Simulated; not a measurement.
# Formation energy of V_Cl in AlClO

A Cl vacancy (V_Cl) in AlClO (Pmmn), in a supercell of 144 atoms. The total energies were computed with PBEsol. Formation energies are given with chemical potentials of the pure elements. For Cl this is the Cl-rich limit, where the defect costs the most; other conditions shift all charge states alike. Each straight piece belongs to one charge state, whose charge is the slope; dots mark the transition levels.

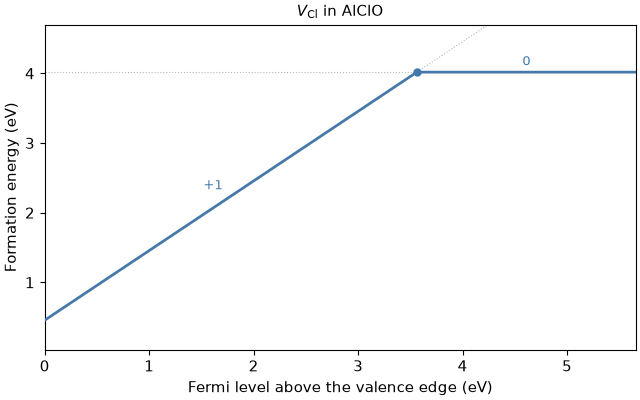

From the valence edge to the conduction edge the lowest charge state goes +1 → 0. The transition level is ε(+1/0) = 3.56 eV above the valence edge.

| charge state | formation energy at the valence edge (eV) | at the conduction edge (eV) |
| --- | --- | --- |
| +1 | 0.46 | 6.11 |
| 0 | 4.02 | 4.02 |

Charge states from +1 to 0 were run. Charged states carry corrections for the periodic images and the potential's zero, of up to 0.09 eV. The gap of 5.66 eV is that of PBEsol, which is as a rule too small; with a hybrid functional levels can move by an eV or more too. The host's structure is taken as given; whether AlClO has it at room conditions isn't tested.

Wall times in the study that this comes from, which may hold more runs than are used here, all on 4 threads of Intel Xeon 6975P-C (Granite Rapids), shared host:

| run | level | formula | atoms | charge | k-mesh | cutoff | wall time |
| --- | --- | --- | --- | --- | --- | --- | --- |
| relaxation of atoms | PBEsol | Al48Cl47O48 | 143 | +1 | 1×1×1 | 420 eV | 1.9 min |
| relaxation of atoms | PBEsol, spin-polarised | Al48Cl47O48 | 143 | 0 | 1×1×1 | 420 eV | 3 min |
| relaxation of atoms | PBEsol | AlClO | 12 | 0 | 2×3×2 | 420 eV | 1.3 s |
| SCF, from a saved state | PBEsol | Al48Cl47O48 | 143 | +1 | 1×1×1 | 420 eV | 14 s |
| SCF, from a saved state | PBEsol, spin-polarised | Al48Cl47O48 | 143 | 0 | 1×1×1 | 420 eV | 62 s |
| SCF and fields at the nuclei, from a saved state | PBEsol, spin-polarised | Al48Cl47O48 | 143 | 0 | 1×1×1 | 420 eV | 37 s |
| SCF | PBEsol | AlClO | 12 | 0 | 2×3×2 | 420 eV | 0.89 s |
| SCF and bands | PBEsol | AlClO | 6 | 0 | 9×8×4 | 420 eV | 3.8 s |
| place-levels (post-processing) | PBEsol | Al48Cl47O48 | 143 | 0 | – | – | 0.23 s |

Each time is that of one step. Some steps read the files of earlier runs, which need not all be listed here.
